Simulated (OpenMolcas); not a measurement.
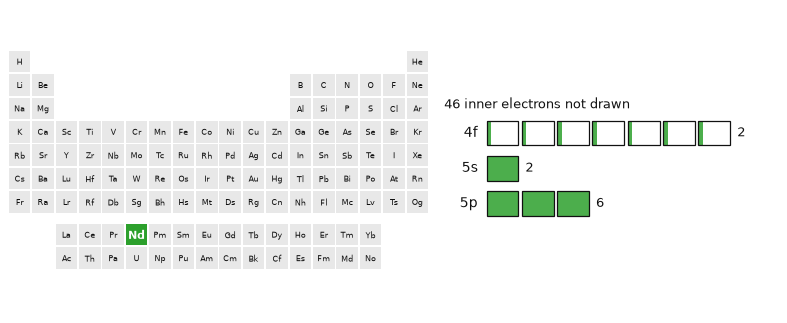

**Figure 1.** Left, the place of neodymium in the periodic table; right, the outer shells of the leading configuration of the lowest level: a box for each of the 2l + 1 orbitals, shaded by the share of the shell that is filled, with the electron count at the right.

**Multiconfigurational calculation for Nd⁴⁺ (part 1 of 2)**

Nd⁴⁺. Computed at this level: state-averaged CASSCF, active space 2 electrons in the shell 4f, basis ANO-RCC-VQZP, X2C scalar Hamiltonian, spin-orbit coupling by RASSI with atomic mean-field integrals (OpenMolcas).

### Input
```
&GATEWAY
Coord
1

Nd 0.0 0.0 0.0
Basis=ANO-RCC-VQZP
Group=XYZ
NoMove
AngMom=0.0 0.0 0.0
AMFI
RX2C
&SEWARD
&RASSCF
FileOrb=start.orb
Symmetry=1
Spin=3
nActEl=2 0 0
Inactive=15 12
Ras2=0 7
CIRoot=21 21 1
SDav=21
CIMx=300
Iter=120 100
PrWF=0.3
OrbListing=Nothing
MaxOrb=0
Atom
>>> COPY $Project.JobIph JOB001
&RASSCF
FileOrb=start.orb
Symmetry=1
Spin=1
nActEl=2 0 0
Inactive=15 12
Ras2=0 7
CIRoot=27 27 1
SDav=28
CIMx=300
Iter=120 100
PrWF=0.3
OrbListing=Nothing
MaxOrb=0
Atom
>>> COPY $Project.JobIph JOB002
&RASSI
NrOfJobIphs=2 21 27
1 2 3 4 5 6 7 8 9 10 11 12 13 14 15 16 17 18 19 20 21
1 2 3 4 5 6 7 8 9 10 11 12 13 14 15 16 17 18 19 20 21 22 23 24 25 26 27
IphNames
JOB001
JOB002
EJob
SpinOrbit
DIPRint=1.0
SOCoupling=1000.0
Subsets=2
MEES
Property=10
'ANGMOM' 1 'ANGMOM' 2 'ANGMOM' 3 'MLTPL  1' 1 'MLTPL  1' 2 'MLTPL  1' 3
'AMFI' 1 'AMFI' 2 'AMFI' 3 'MLTPL  2' 6
SOProperty=3
'ANGMOM' 1 'ANGMOM' 2 'ANGMOM' 3
```

The file start.orb holds starting orbitals from an earlier step. A driver script formed the levels outside the program, from RASSI's spin-orbit matrix and the active-space energies, averaged over the components of each term or state.

Run as:
```bash
OMP_NUM_THREADS=1 MOLCAS_MEM=2252 MOLCAS_PROJECT=a pymolcas a.inp > a.log  # once for each step of the input, in one work folder
```

### The program's output (extracts)
```
--- SEWARD ---
Basis set label: ND.ANO-RCC...9S8P6D4F3G2H.

      Electronic valence basis set:
      ------------------
      Associated Effective Charge  60.000000 au
      Associated Actual Charge     60.000000 au
      Nuclear Model: Point charge

      Shell  nPrim  nBasis  Cartesian Spherical Contaminant
         s      25       9        X
         p      22       8        X
         d      15       6                 X
         f      11       4                 X
         g       4       3                 X
         h       2       2                 X
RX2C
                  Relativistic X2C integrals
                  Atomic mean-field integrals
--- RASSCF ---
Wave function specifications:
      -----------------------------

      Number of closed shell electrons          54
      Number of electrons in active shells       2
      Max number of holes in RAS1 space          0
      Max nr of electrons in RAS3 space          0
      Number of inactive orbitals               27
      Number of active orbitals                  7
      Number of secondary orbitals             106
      Spin quantum number                      1.0
      State symmetry                             1
Orbital specifications:
      -----------------------

      Symmetry species                           1   2
                                                ag  au
      Frozen orbitals                            0   0
      Inactive orbitals                         15  12
      Active orbitals                            0   7
      RAS1 orbitals                              0   0
      RAS2 orbitals                              0   7
      RAS3 orbitals                              0   0
      Secondary orbitals                        51  55
      Deleted orbitals                           0   0
      Number of basis functions                 66  74
      Number of CSFs                            21
      Number of root(s) required                21
      Iter CI   SX   CI       RASSCF       Energy    max ROT     max BLB   max BLB  Level Ln srch  Step   QN
          iter iter root      energy       change     param      element    value   shift minimum  type update
 Nr of preliminary CI iterations:   1
      Total energies have been shifted. Add                -9000.00 au
        1   1    2    0  -617.03323158    0.00E+00   4.19E-08   15  18 1 -4.32E-08   0.00   0.00    SX    NO
        2   1    1    0  -617.03323158   -1.82E-11   0.00E+00   15  19 1 -1.13E-08   0.00   0.00    SX    NO
        3   1    1    0  -617.03323158    7.28E-12   0.00E+00   15  19 1 -1.13E-08   0.00   0.00    SX    NO
        4   1    1    0  -617.03323158   -7.28E-12   0.00E+00   15  19 1 -1.13E-08   0.00   0.00    SX    NO
      Convergence after  4 iterations
        5   1    1    0  -617.03323158   -1.27E-11   0.00E+00   15  19 1 -1.13E-08   0.00   0.00    SX    NO
      Natural orbitals and occupation numbers for root  1
      sym 2:   0.091258  -0.000000   0.652822   0.091258   0.255920   0.652822   0.255920
      Natural orbitals and occupation numbers for root  2
      sym 2:   0.000000   0.580679   0.403177   0.016144   0.403177   0.016144   0.580679
      Natural orbitals and occupation numbers for root  3
      sym 2:   0.580191   0.403888   0.015922   0.403888   0.580191   0.015922  -0.000000
::    RASSCF root number  1 Total energy:  -9617.06381857
::    RASSCF root number  2 Total energy:  -9617.06381857
::    RASSCF root number  3 Total energy:  -9617.06381857
::    RASSCF root number  4 Total energy:  -9617.06381857
::    RASSCF root number  5 Total energy:  -9617.06381857
::    RASSCF root number  6 Total energy:  -9617.06381857
::    RASSCF root number  7 Total energy:  -9617.06381857
::    RASSCF root number  8 Total energy:  -9617.06381857
::    RASSCF root number  9 Total energy:  -9617.06381857
::    RASSCF root number 10 Total energy:  -9617.06381857
::    RASSCF root number 11 Total energy:  -9617.06381857
::    RASSCF root number 12 Total energy:  -9617.03323158
::    RASSCF root number 13 Total energy:  -9617.03323158
::    RASSCF root number 14 Total energy:  -9617.03323158
::    RASSCF root number 15 Total energy:  -9617.03323158
::    RASSCF root number 16 Total energy:  -9617.03323158
::    RASSCF root number 17 Total energy:  -9617.03323158
::    RASSCF root number 18 Total energy:  -9617.03323158
::    RASSCF root number 19 Total energy:  -9616.92107929
::    RASSCF root number 20 Total energy:  -9616.92107929
::    RASSCF root number 21 Total energy:  -9616.92107929
--- RASSCF ---
Wave function specifications:
      -----------------------------

      Number of closed shell electrons          54
      Number of electrons in active shells       2
      Max number of holes in RAS1 space          0
      Max nr of electrons in RAS3 space          0
      Number of inactive orbitals               27
      Number of active orbitals                  7
      Number of secondary orbitals             106
      Spin quantum number                      0.0
      State symmetry                             1
Orbital specifications:
      -----------------------

      Symmetry species                           1   2
                                                ag  au
      Frozen orbitals                            0   0
      Inactive orbitals                         15  12
      Active orbitals                            0   7
      RAS1 orbitals                              0   0
      RAS2 orbitals                              0   7
      RAS3 orbitals                              0   0
      Secondary orbitals                        51  55
      Deleted orbitals                           0   0
      Number of basis functions                 66  74
      Number of CSFs                            28
      Number of root(s) required                27
      Iter CI   SX   CI       RASSCF       Energy    max ROT     max BLB   max BLB  Level Ln srch  Step   QN
          iter iter root      energy       change     param      element    value   shift minimum  type update
 Nr of preliminary CI iterations:   1
      Total energies have been shifted. Add                -9000.00 au
        1   1    4    0  -616.96900480    0.00E+00   9.24E-03   14  33 2 -3.75E-03*  0.00   0.00    SX    NO
        2   1    8    0  -616.96928038   -2.76E-04* -3.93E-03   15  18 1  4.39E-03*  0.00   0.00    SX    NO
        3   1    8    0  -616.96931304   -3.27E-05*  2.80E-03    7  31 2 -2.35E-03*  0.00   0.00    SX    NO
        4   1    8    0  -616.96932640   -1.34E-05* -1.86E-03    7  31 2  1.57E-03*  0.00   0.00    SX    NO
        5   1    7    0  -616.96933236   -5.96E-06*  7.40E-04    7  31 2 -1.02E-03*  0.00   0.60    LS   YES
        6   1    5    0  -616.96933713   -4.77E-06* -4.46E-05   14  47 2 -1.31E-05   0.00   1.01    QN   YES
        7   1    5    0  -616.96933713   -2.39E-09  -1.77E-05   14  47 2  8.63E-06   0.00   0.61    QN   YES
      Convergence after  7 iterations
        8   1    5    0  -616.96933714   -1.77E-09  -1.77E-05   12  23 1 -2.73E-07   0.00   0.61    QN   YES
      Natural orbitals and occupation numbers for root  1
      sym 2:   0.027408   0.180786   0.355404   0.718540   0.048732   0.565587   0.103542
      Natural orbitals and occupation numbers for root  2
      sym 2:   0.592440   0.001511   0.376623   0.700458   0.006647   0.035278   0.287044
      Natural orbitals and occupation numbers for root  3
      sym 2:   0.075318   0.666247   0.015150   0.045598   0.132831   0.806393   0.258464
::    RASSCF root number  1 Total energy:  -9617.02840340
::    RASSCF root number  2 Total energy:  -9617.02840340
::    RASSCF root number  3 Total energy:  -9617.02840340
::    RASSCF root number  4 Total energy:  -9617.02840340
::    RASSCF root number  5 Total energy:  -9617.02840340
::    RASSCF root number  6 Total energy:  -9617.02840340
::    RASSCF root number  7 Total energy:  -9617.02840340
::    RASSCF root number  8 Total energy:  -9617.02840340
::    RASSCF root number  9 Total energy:  -9617.02840340
::    RASSCF root number 10 Total energy:  -9616.95619147
::    RASSCF root number 11 Total energy:  -9616.95619147
::    RASSCF root number 12 Total energy:  -9616.95619147
::    RASSCF root number 13 Total energy:  -9616.95619147
::    RASSCF root number 14 Total energy:  -9616.95619147
::    RASSCF root number 15 Total energy:  -9616.93350113
::    RASSCF root number 16 Total energy:  -9616.93350113
::    RASSCF root number 17 Total energy:  -9616.93350113
::    RASSCF root number 18 Total energy:  -9616.93350113
::    RASSCF root number 19 Total energy:  -9616.93350113
::    RASSCF root number 20 Total energy:  -9616.93350113
::    RASSCF root number 21 Total energy:  -9616.93350113
::    RASSCF root number 22 Total energy:  -9616.93350113
::    RASSCF root number 23 Total energy:  -9616.93350113
::    RASSCF root number 24 Total energy:  -9616.93350113
::    RASSCF root number 25 Total energy:  -9616.93350113
::    RASSCF root number 26 Total energy:  -9616.93350113
::    RASSCF root number 27 Total energy:  -9616.93350113
```

(Continued in part 2.) Outcome of the run: converged.

The OpenMolcas run behind this needed 33 s of wall time on one thread of Intel Xeon Platinum 8559C (Emerald Rapids). The host was shared, so the time is rough.
